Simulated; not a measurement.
Molecular dynamics, with input and output: GaBH$_{3}$F (part 1 of 2)

System: GaBH$_{3}$F, SMILES [BH2][GaH][F].
Method: RKS revPBE/6-31G*.

The geometry comes from this level: PBE0-D4/def2-TZVP. Figures and captions count atoms from 1; the log counts them from 0 in places.

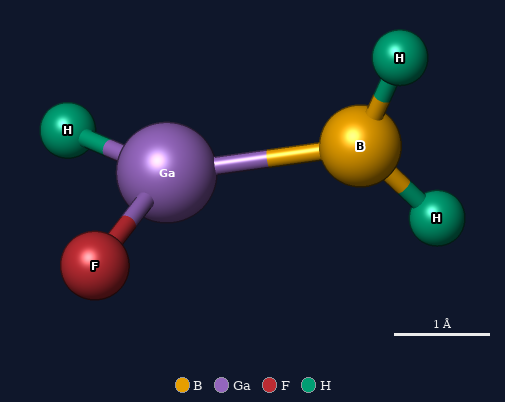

Figure 1. The structure as given in the input (ball-and-stick view, seen at a tilt). Sticks mark near contacts.

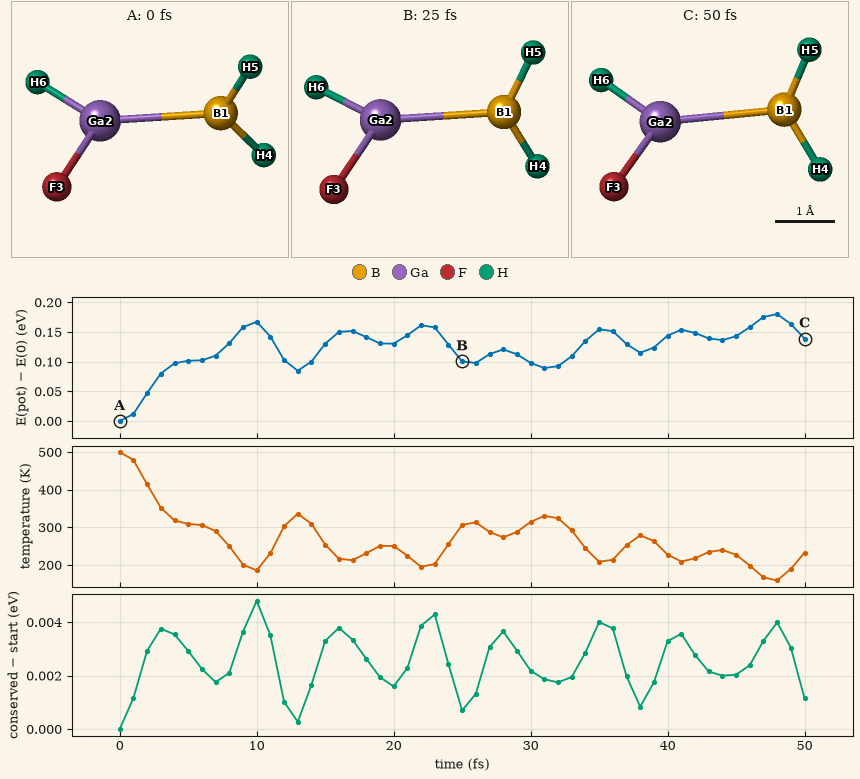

Figure 2. Frames of the molecular dynamics (ball-and-stick, seen at a tilt) above the curves, on which the letters mark them. The trajectory kept here has 51 frames over 50 fs. The temperature starts at 500 K, ranges from 159 to 500 K and averages 250 K over the second half. The potential energy ends 0.139 eV above its first value. The conserved quantity stays within 0.0048 eV. After an unweighted best fit of the last frame on the first, the root-mean-square displacement is 0.25 Å.

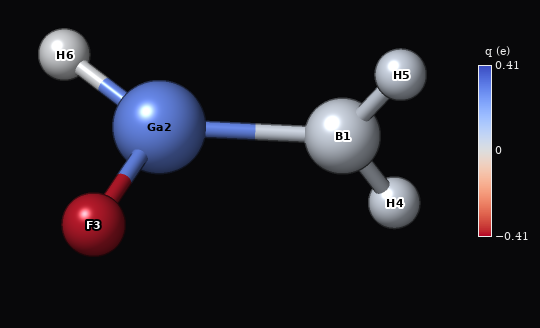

Figure 3. Mulliken charges, as the colour of each atom (ball-and-stick view, seen at a tilt; atoms are numbered from 1 in the order of the input). By element: B +0.03, Ga +0.29, F −0.39 and H +0.01 to +0.03 e.

The input and output of the run follow.

Input
```yaml
crystal:
  periodic: [false, false, false]
  atoms:
    - {symbol: B, position_ang: [-0.739223, 0.444678, -0.733500]}
    - {symbol: Ga, position_ang: [0.623620, -0.247761, 0.676448]}
    - {symbol: F, position_ang: [1.146533, -1.912032, 0.373115]}
    - {symbol: H, position_ang: [-1.917411, 0.307059, -0.583882]}
    - {symbol: H, position_ang: [-0.379439, 0.997716, -1.730597]}
    - {symbol: H, position_ang: [1.307918, 0.346338, 1.952316]}
basis:
  gaussian: {orbitals: "6-31G*"}
hamiltonian: {xc: {name: revPBE}}
md: {timestep: 1 fs, n_steps: 50, ensemble: nve, temperature: 500, initial_velocities: maxwell_boltzmann, seed: 544}
```

Command:
```bash
dft run in.yaml --threads 2 --pin off --events-out ev --progress --plain --max-ram 4352MiB
```

Output
```
Functional definition: revPBE
  name "revPBE"
  cite "Zhang & Yang, Phys. Rev. Lett. 80, 890 (1998) doi:10.1103/PhysRevLett.80.890"
  cite "Perdew, Burke & Ernzerhof, Phys. Rev. Lett. 77, 3865 (1996) doi:10.1103/PhysRevLett.77.3865"
  parameter kappa = 1.245
  parameter beta = 0.06672455060314922
  exchange = pbe_x(kappa = kappa, mu = beta*pi^2/3)
  correlation = pbe_c(beta = beta)
797 factors; their error is unknown
mean field evaluation 1: about -55803.7633 eV, gradient 4.6e1 eV
mean field evaluation 2: about -55752.9090 eV, gradient 1.8e2 eV
mean field evaluation 4: about -55807.0249 eV, gradient 1.3e1 eV
mean field evaluation 8: about -55807.2310 eV, gradient 1.7e-1 eV
mean field evaluation 16: about -55807.1970 eV, gradient 1.7e-5 eV
mean field -55807.19703222 eV, -2050.8766634573 hartree, gradient 1.7e-5 eV, S^2 0.000000; 0 other end points of the search recorded, 0 dependent functions left out
the calculation of the forces begins
reference -55807.19709586 eV, -2050.8766657961 hartree; 24, 24 occupied and 47, 47 virtual orbitals, 797 factors
md step     0: t =     0.00 fs  T =   500.0 K  F+E_penalty+E_count = -55807.19703222 eV  E_kin = 0.258520 eV  conserved = -55806.93851222 eV  (25 SCF iters)
these checks for a lower state are left out or cut short: starts, cluster_reference, orbital_swaps, neighbouring_geometries, increment
797 factors; their error is unknown
mean field -55807.18508991 eV, -2050.8762245855 hartree, gradient 2.3e-5 eV, S^2 0.000000; 0 other end points of the search recorded, 0 dependent functions left out
the calculation of the forces begins
reference -55807.18515363 eV, -2050.8762269273 hartree; 24, 24 occupied and 47, 47 virtual orbitals, 797 factors
md step     1: t =     1.00 fs  T =   479.2 K  F+E_penalty+E_count = -55807.18508991 eV  E_kin = 0.247743 eV  conserved = -55806.93734644 eV  (27 SCF iters)
[... from here on the SCF iterations and repeated set-up lines of each step are left out, up to the last step ...]
md step     2: t =     2.00 fs  T =   414.4 K  F+E_penalty+E_count = -55807.14983079 eV  E_kin = 0.214251 eV  conserved = -55806.93557939 eV  (27 SCF iters)
md step     3: t =     3.00 fs  T =   352.4 K  F+E_penalty+E_count = -55807.11694875 eV  E_kin = 0.182195 eV  conserved = -55806.93475419 eV  (28 SCF iters)
md step     4: t =     4.00 fs  T =   318.4 K  F+E_penalty+E_count = -55807.09961432 eV  E_kin = 0.164648 eV  conserved = -55806.93496584 eV  (29 SCF iters)
md step     5: t =     5.00 fs  T =   309.0 K  F+E_penalty+E_count = -55807.09536920 eV  E_kin = 0.159785 eV  conserved = -55806.93558393 eV  (29 SCF iters)
md step     6: t =     6.00 fs  T =   306.3 K  F+E_penalty+E_count = -55807.09461344 eV  E_kin = 0.158353 eV  conserved = -55806.93626062 eV  (28 SCF iters)
md step     7: t =     7.00 fs  T =   290.3 K  F+E_penalty+E_count = -55807.08683037 eV  E_kin = 0.150077 eV  conserved = -55806.93675333 eV  (28 SCF iters)
md step     8: t =     8.00 fs  T =   250.1 K  F+E_penalty+E_count = -55807.06572838 eV  E_kin = 0.129324 eV  conserved = -55806.93640478 eV  (28 SCF iters)
md step     9: t =     9.00 fs  T =   201.0 K  F+E_penalty+E_count = -55807.03879529 eV  E_kin = 0.103929 eV  conserved = -55806.93486582 eV  (28 SCF iters)
md step    10: t =    10.00 fs  T =   185.8 K  F+E_penalty+E_count = -55807.02975549 eV  E_kin = 0.096047 eV  conserved = -55806.93370814 eV  (28 SCF iters)
md step    11: t =    11.00 fs  T =   231.3 K  F+E_penalty+E_count = -55807.05457044 eV  E_kin = 0.119570 eV  conserved = -55806.93500028 eV  (27 SCF iters)
md step    12: t =    12.00 fs  T =   302.9 K  F+E_penalty+E_count = -55807.09412716 eV  E_kin = 0.156637 eV  conserved = -55806.93749006 eV  (27 SCF iters)
md step    13: t =    13.00 fs  T =   336.4 K  F+E_penalty+E_count = -55807.11218633 eV  E_kin = 0.173950 eV  conserved = -55806.93823629 eV  (28 SCF iters)
md step    14: t =    14.00 fs  T =   309.1 K  F+E_penalty+E_count = -55807.09664394 eV  E_kin = 0.159794 eV  conserved = -55806.93684997 eV  (28 SCF iters)
md step    15: t =    15.00 fs  T =   254.3 K  F+E_penalty+E_count = -55807.06671699 eV  E_kin = 0.131505 eV  conserved = -55806.93521186 eV  (28 SCF iters)
md step    16: t =    16.00 fs  T =   216.7 K  F+E_penalty+E_count = -55807.04678053 eV  E_kin = 0.112062 eV  conserved = -55806.93471858 eV  (28 SCF iters)
md step    17: t =    17.00 fs  T =   212.8 K  F+E_penalty+E_count = -55807.04518499 eV  E_kin = 0.110017 eV  conserved = -55806.93516766 eV  (28 SCF iters)
md step    18: t =    18.00 fs  T =   231.3 K  F+E_penalty+E_count = -55807.05548525 eV  E_kin = 0.119608 eV  conserved = -55806.93587718 eV  (26 SCF iters)
md step    19: t =    19.00 fs  T =   250.8 K  F+E_penalty+E_count = -55807.06621932 eV  E_kin = 0.129651 eV  conserved = -55806.93656824 eV  (27 SCF iters)
md step    20: t =    20.00 fs  T =   250.7 K  F+E_penalty+E_count = -55807.06655814 eV  E_kin = 0.129645 eV  conserved = -55806.93691348 eV  (27 SCF iters)
md step    21: t =    21.00 fs  T =   224.7 K  F+E_penalty+E_count = -55807.05240772 eV  E_kin = 0.116186 eV  conserved = -55806.93622184 eV  (28 SCF iters)
md step    22: t =    22.00 fs  T =   195.2 K  F+E_penalty+E_count = -55807.03558477 eV  E_kin = 0.100943 eV  conserved = -55806.93464133 eV  (28 SCF iters)
md step    23: t =    23.00 fs  T =   202.9 K  F+E_penalty+E_count = -55807.03911128 eV  E_kin = 0.104892 eV  conserved = -55806.93421912 eV  (28 SCF iters)
md step    24: t =    24.00 fs  T =   255.5 K  F+E_penalty+E_count = -55807.06819125 eV  E_kin = 0.132113 eV  conserved = -55806.93607873 eV  (28 SCF iters)
md step    25: t =    25.00 fs  T =   306.8 K  F+E_penalty+E_count = -55807.09645795 eV  E_kin = 0.158648 eV  conserved = -55806.93780990 eV  (27 SCF iters)
md step    26: t =    26.00 fs  T =   313.3 K  F+E_penalty+E_count = -55807.09915099 eV  E_kin = 0.161964 eV  conserved = -55806.93718668 eV  (27 SCF iters)
md step    27: t =    27.00 fs  T =   287.7 K  F+E_penalty+E_count = -55807.08419725 eV  E_kin = 0.148760 eV  conserved = -55806.93543706 eV  (27 SCF iters)
md step    28: t =    28.00 fs  T =   273.5 K  F+E_penalty+E_count = -55807.07624403 eV  E_kin = 0.141388 eV  conserved = -55806.93485607 eV  (27 SCF iters)
md step    29: t =    29.00 fs  T =   288.0 K  F+E_penalty+E_count = -55807.08446713 eV  E_kin = 0.148897 eV  conserved = -55806.93556976 eV  (27 SCF iters)
md step    30: t =    30.00 fs  T =   314.6 K  F+E_penalty+E_count = -55807.09896083 eV  E_kin = 0.162637 eV  conserved = -55806.93632339 eV  (27 SCF iters)
md step    31: t =    31.00 fs  T =   330.7 K  F+E_penalty+E_count = -55807.10763631 eV  E_kin = 0.170991 eV  conserved = -55806.93664498 eV  (27 SCF iters)
md step    32: t =    32.00 fs  T =   324.3 K  F+E_penalty+E_count = -55807.10444414 eV  E_kin = 0.167685 eV  conserved = -55806.93675953 eV  (27 SCF iters)
md step    33: t =    33.00 fs  T =   292.4 K  F+E_penalty+E_count = -55807.08773876 eV  E_kin = 0.151178 eV  conserved = -55806.93656104 eV  (28 SCF iters)
md step    34: t =    34.00 fs  T =   244.5 K  F+E_penalty+E_count = -55807.06203899 eV  E_kin = 0.126395 eV  conserved = -55806.93564364 eV  (28 SCF iters)
md step    35: t =    35.00 fs  T =   208.7 K  F+E_penalty+E_count = -55807.04240006 eV  E_kin = 0.107896 eV  conserved = -55806.93450418 eV  (28 SCF iters)
md step    36: t =    36.00 fs  T =   214.1 K  F+E_penalty+E_count = -55807.04543496 eV  E_kin = 0.110695 eV  conserved = -55806.93473998 eV  (28 SCF iters)
md step    37: t =    37.00 fs  T =   252.7 K  F+E_penalty+E_count = -55807.06718337 eV  E_kin = 0.130652 eV  conserved = -55806.93653142 eV  (26 SCF iters)
md step    38: t =    38.00 fs  T =   279.0 K  F+E_penalty+E_count = -55807.08192742 eV  E_kin = 0.144259 eV  conserved = -55806.93766864 eV  (27 SCF iters)
md step    39: t =    39.00 fs  T =   263.7 K  F+E_penalty+E_count = -55807.07309531 eV  E_kin = 0.136335 eV  conserved = -55806.93676066 eV  (27 SCF iters)
md step    40: t =    40.00 fs  T =   227.6 K  F+E_penalty+E_count = -55807.05288425 eV  E_kin = 0.117668 eV  conserved = -55806.93521652 eV  (27 SCF iters)
md step    41: t =    41.00 fs  T =   209.2 K  F+E_penalty+E_count = -55807.04313204 eV  E_kin = 0.108186 eV  conserved = -55806.93494566 eV  (28 SCF iters)
md step    42: t =    42.00 fs  T =   218.0 K  F+E_penalty+E_count = -55807.04845039 eV  E_kin = 0.112718 eV  conserved = -55806.93573272 eV  (29 SCF iters)
md step    43: t =    43.00 fs  T =   234.6 K  F+E_penalty+E_count = -55807.05766685 eV  E_kin = 0.121314 eV  conserved = -55806.93635310 eV  (29 SCF iters)
md step    44: t =    44.00 fs  T =   240.1 K  F+E_penalty+E_count = -55807.06063072 eV  E_kin = 0.124122 eV  conserved = -55806.93650918 eV  (30 SCF iters)
md step    45: t =    45.00 fs  T =   227.4 K  F+E_penalty+E_count = -55807.05402179 eV  E_kin = 0.117550 eV  conserved = -55806.93647183 eV  (29 SCF iters)
md step    46: t =    46.00 fs  T =   198.5 K  F+E_penalty+E_count = -55807.03876822 eV  E_kin = 0.102649 eV  conserved = -55806.93611873 eV  (28 SCF iters)
md step    47: t =    47.00 fs  T =   167.1 K  F+E_penalty+E_count = -55807.02157553 eV  E_kin = 0.086373 eV  conserved = -55806.93520220 eV  (28 SCF iters)
md step    48: t =    48.00 fs  T =   159.0 K  F+E_penalty+E_count = -55807.01673112 eV  E_kin = 0.082213 eV  conserved = -55806.93451796 eV  (28 SCF iters)
md step    49: t =    49.00 fs  T =   189.6 K  F+E_penalty+E_count = -55807.03350763 eV  E_kin = 0.098045 eV  conserved = -55806.93546214 eV  (28 SCF iters)
these checks for a lower state are left out or cut short: starts, cluster_reference, orbital_swaps, neighbouring_geometries, increment
797 factors; their error is unknown
mean field -55807.05789545 eV, -2050.8715502752 hartree, gradient 2.1e-5 eV, S^2 0.000000; 0 other end points of the search recorded, 0 dependent functions left out
the calculation of the forces begins
reference -55807.05795879 eV, -2050.8715526029 hartree; 24, 24 occupied and 47, 47 virtual orbitals, 797 factors
797 factors; their error is unknown
mean field evaluation 416: about -55807.0579 eV, gradient 4.6e-3 eV
mean field -55807.05789545 eV, -2050.8715502752 hartree, gradient 2.1e-5 eV, S^2 0.000000; 1 other end points of the search recorded, 0 dependent functions left out
the calculation of the forces begins
reference -55807.05795879 eV, -2050.8715526029 hartree; 24, 24 occupied and 47, 47 virtual orbitals, 797 factors
md step    50: t =    50.00 fs  T =   233.1 K  F+E_penalty+E_count = -55807.05789545 eV  E_kin = 0.120538 eV  conserved = -55806.93735749 eV  (26 SCF iters)
Total energy: -55807.05795879 eV, -2050.8715526029 hartree
Atom 0 at    -0.795214     0.546610    -0.714872 Å, force     0.593070    -1.471763     0.572265 eV/Å
Atom 1 at     0.628609    -0.265012     0.653992 Å, force    -0.559599     1.365024     0.249383 eV/Å
Atom 2 at     1.159800    -1.912656     0.441694 Å, force     0.357653    -1.004103    -0.191606 eV/Å
Atom 3 at    -1.808693    -0.086255    -0.826010 Å, force    -0.348970     0.379607    -0.098284 eV/Å
Atom 4 at    -0.444750     1.413487    -1.414271 Å, force    -0.117090     0.828290    -0.574601 eV/Å
Atom 5 at     1.269812     0.435721     1.939086 Å, force     0.074936    -0.097055     0.042842 eV/Å
Dipole moment:    -0.245809     0.385996    -0.113336 e Å
```

Trajectory as extended XYZ (Å, eV, eV/Å), 32 of the 51 frames kept, from step=0 to step=50
```
6
Properties=species:S:1:pos:R:3:forces:R:3 step=0 time_fs=0.0 energy=-55807.19703 temperature=500.0
B    -0.7392    0.4447   -0.7335    0.0522   0.0119   0.0766
Ga    0.6236   -0.2478    0.6764   -0.1787   0.2575  -0.0844
F     1.1465   -1.9120    0.3731    0.1707  -0.4852  -0.0637
H    -1.9174    0.3071   -0.5839   -0.2677  -0.0362   0.0320
H    -0.3794    0.9977   -1.7306    0.0822   0.1212  -0.2290
H     1.3079    0.3463    1.9523    0.1414   0.1308   0.2686
6
Properties=species:S:1:pos:R:3:forces:R:3 step=2 time_fs=2.0 energy=-55807.14983 temperature=414.4
B    -0.7394    0.4492   -0.7172    0.7622   0.5979  -1.3854
Ga    0.6229   -0.2444    0.6749    0.0099  -0.1017   0.0222
F     1.1507   -1.9268    0.3750    0.0296  -0.0499  -0.0210
H    -1.8969    0.2760   -0.6460   -0.8592  -0.1481   0.2619
H    -0.4087    1.0310   -1.7828   -0.0728  -0.4017   0.9140
H     1.2898    0.3436    1.9665    0.1303   0.1034   0.2083
6
Properties=species:S:1:pos:R:3:forces:R:3 step=3 time_fs=3.0 energy=-55807.11695 temperature=352.4
B    -0.7385    0.4521   -0.7107    0.6461   0.6897  -1.7812
Ga    0.6225   -0.2428    0.6741    0.1201  -0.2552   0.1225
F     1.1528   -1.9342    0.3758   -0.0364   0.1564  -0.0009
H    -1.8981    0.2585   -0.6738   -0.7745  -0.1548   0.3283
H    -0.4241    1.0429   -1.7980   -0.0560  -0.5055   1.1984
H     1.2828    0.3439    1.9768    0.1007   0.0694   0.1328
6
Properties=species:S:1:pos:R:3:forces:R:3 step=5 time_fs=5.0 energy=-55807.09537 temperature=309.0
B    -0.7355    0.4598   -0.7025   -0.2685   0.4503  -1.9613
Ga    0.6219   -0.2396    0.6726    0.3253  -0.5173   0.3490
F     1.1570   -1.9488    0.3776   -0.1532   0.5291   0.0368
H    -1.9196    0.2195   -0.7193   -0.0289  -0.0418   0.4490
H    -0.4560    1.0521   -1.7934    0.1018  -0.4058   1.1797
H     1.2711    0.3460    2.0003    0.0235  -0.0146  -0.0532
6
Properties=species:S:1:pos:R:3:forces:R:3 step=6 time_fs=6.0 energy=-55807.09461 temperature=306.3
B    -0.7341    0.4643   -0.7011   -0.7818   0.1522  -1.7406
Ga    0.6216   -0.2381    0.6719    0.4021  -0.6296   0.4437
F     1.1589   -1.9558    0.3786   -0.2027   0.6911   0.0540
H    -1.9328    0.1991   -0.7359    0.3681   0.0422   0.5072
H    -0.4710    1.0504   -1.7736    0.2256  -0.2024   0.8748
H     1.2658    0.3470    2.0118   -0.0113  -0.0535  -0.1391
```

The run behind this (6 atoms in its input) took 40 s (wall time) on 2 threads of Arm Neoverse V2. The host was shared, and the program was a development build.
